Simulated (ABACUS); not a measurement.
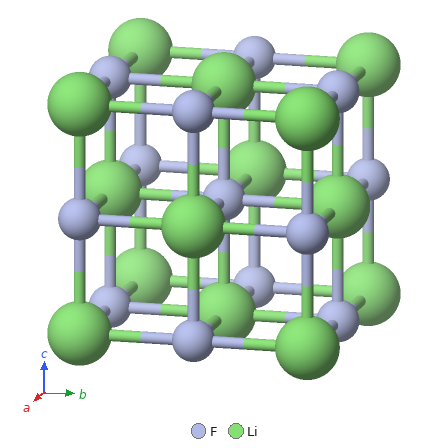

System: LiF, space group Fm-3m (No. 225). The picture shows the conventional cell.

Starting cell:
```yaml
crystal:
  lattice:
    - [0.00000, 2.01400, 2.01400]
    - [2.01400, 0.00000, 2.01400]
    - [2.01400, 2.01400, 0.00000]
  atoms:
    - { symbol: F, position: [0.50000, 0.50000, 0.50000] }
    - { symbol: Li, position: [0.00000, 0.00000, 0.00000] }
```

Calculation (ABACUS 3.10.1): DFT in plane waves or numerical atomic orbitals with pseudopotentials, no spin polarisation; energies at scaled volumes of the given cell, shape and fractions fixed, counted from the fit's minimum, third-order Birch-Murnaghan fit. Level: HLE16.

| setting | value |
| --- | --- |
| k mesh | 9×9×9 |
| occupations | Fermi–Dirac |
| smearing width | 0.05 eV |
| potentials | SPMS ONCV 1.0 PBE |
| wave cutoff | 1143 eV |
| density cutoff | 4572 eV |
| program settings | basis pw |

What does the calculation give for the energy and pressure against volume? The volume takes the values 7.6790, 8.0058, 8.3326, 8.6593 Å³/atom.

A third-order Birch–Murnaghan fit gives V0 = 8.14 Å³/atom, B0 = 61.3 GPa and B′ = 3.6. The energy is 5.48 meV/atom at volume 7.6790 Å³/atom and 5.73 meV/atom at 8.6593 Å³/atom; the lowest computed point is at volume 8.0058 Å³/atom (0.44 meV/atom), and no other minimum shows among the points. The pressure falls from 3.98 GPa at volume 7.6790 Å³/atom to −3.35 GPa at 8.6593 Å³/atom, and changes sign near 8.15 Å³/atom.

```tsv
volume (Å³/atom)	energy (meV/atom)	pressure (GPa)
7.6790	5.48	3.98
8.0058	0.44	1.03
8.3326	0.83	-1.37
8.6593	5.73	-3.35
```

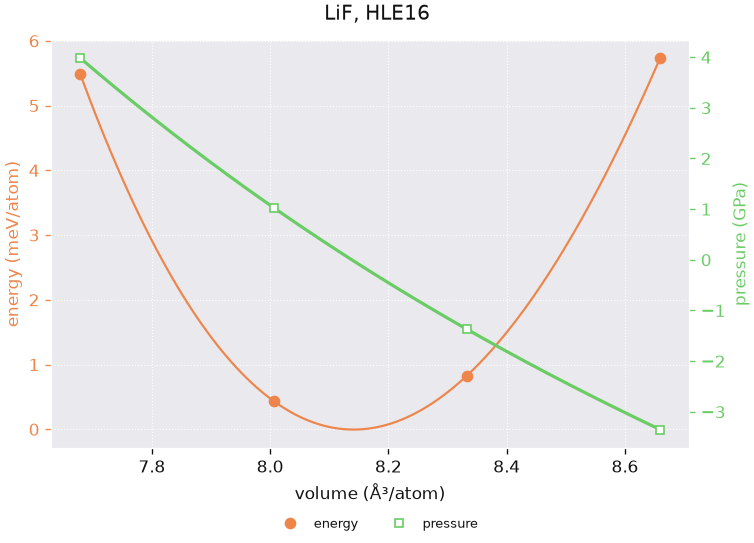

Keep in mind: potentials unfit for a strongly reshaped functional.

Cost: 4 of the runs behind this (HLE16 equation of state; inputs of 2 atoms) took 1.9 to 3.2 s of wall time each, on 4 MPI ranks of Intel Xeon Platinum 8559C (Emerald Rapids). The hosts were shared, so the times are rough.
